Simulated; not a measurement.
# NHS₂ (singlet): trial inputs and their diagnosis at distance N1–S2 = 2.566 Å

1 input is run for NHS₂ (singlet) as typed; the log has to tell whether the result can be used and what must change.

Program: an electronic-structure code, Gaussian basis. Level of theory: the settings change from run to run. These are calculated values, not measurements.

### Step 1. What is computed

The geometry derives from a PBE0/def2-TZVP stationary point (not a proven minimum). One bond is set to the value named and the two fragments are kept rigid.

4 atoms, charge 0, spin multiplicity 1.

Atoms are counted from 1 here; the program's logs count them from 0.

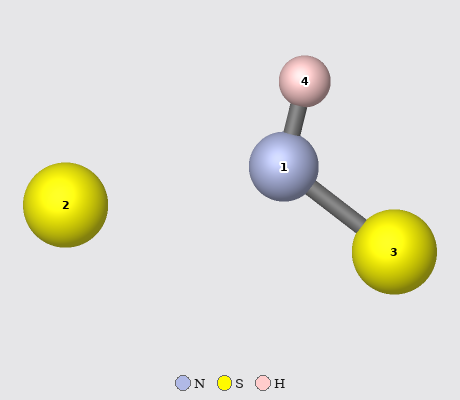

The structure; nitrogen light blue, sulfur yellow, hydrogen pink; atoms are numbered from 1 in the order of the file.

As a file:

```
N     0.0000   -0.6734    0.3514
S     0.0000    0.3658   -1.9947
S     0.0000   -0.0184    1.8302
H     0.0000   -1.6930    0.3514
```

### Step 2. Input 1

Input file in.yaml:

```yaml
crystal:
  periodic: [false, false, false]
  atoms:
    - {symbol: N, position_ang: [0.000000, -0.673430, 0.351424]}
    - {symbol: S, position_ang: [0.000000, 0.365804, -1.994711]}
    - {symbol: S, position_ang: [0.000000, -0.018418, 1.830155]}
    - {symbol: H, position_ang: [0.000000, -1.692956, 0.351424]}
basis:
  gaussian: {orbitals: cc-pVDZ}
correlation: {active_space: {ras: {orbitals: [20, 0, 35], electrons: 37, max_holes: 2, max_particles: 2}, fixed_orbitals: true}}
scf: {omitted_lower_state_checks: [cluster_reference]}
output: {forces: true}
```

The run is started by

```bash
$ dft run in.yaml --threads 1 --pin off --events-out ev --progress --plain --max-ram 2393MiB
```

What it wrote:

```text
Functional definition: HF
  name "HF"
  cite "Fock, Z. Phys. 61, 126 (1930) doi:10.1007/BF01340294"
  parent pbe
  exchange = exact_x
  correlation = 0
these checks for a lower state are left out or cut short: cluster_reference
567 factors; integrals over basis functions are off by at most 1.5e-3 eV
mean field evaluation 1: about -23116.9780 eV, gradient 4.0e1 eV
mean field evaluation 2: about -23117.0279 eV, gradient 4.0e1 eV
mean field evaluation 4: about -23125.5550 eV, gradient 1.2e1 eV
mean field evaluation 8: about -23127.4497 eV, gradient 5.6e-1 eV
mean field evaluation 16: about -23127.4522 eV, gradient 1.5e-6 eV
mean field evaluation 32: about -23123.5209 eV, gradient 6.2e0 eV
mean field -23127.45219861 eV, -849.9181919490 hartree, gradient 3.5e-6 eV, S^2 0.000000; 2 other end points of the search recorded, 0 dependent functions left out
reference -23127.45219861 eV, -849.9181919490 hartree; 20, 20 occupied and 35, 35 virtual orbitals, 567 factors
Error: 37 electrons in 55 orbitals form no window around the highest filled level of the reference
```

It took 0.81 s on 1 thread of Arm Neoverse V2, shared host.

**Diagnosis.** The run stopped with an error. The electron count of the restricted space is wrong. Cure: count the correlated electrons again.

### Step 3. Summary

| input | level | ended | cause | time |
| --- | --- | --- | --- | --- |
| 1 | CISD/cc-pVDZ | stopped by an error | the electron count of the restricted space is wrong | 0.81 s |

1 stopped by an error.
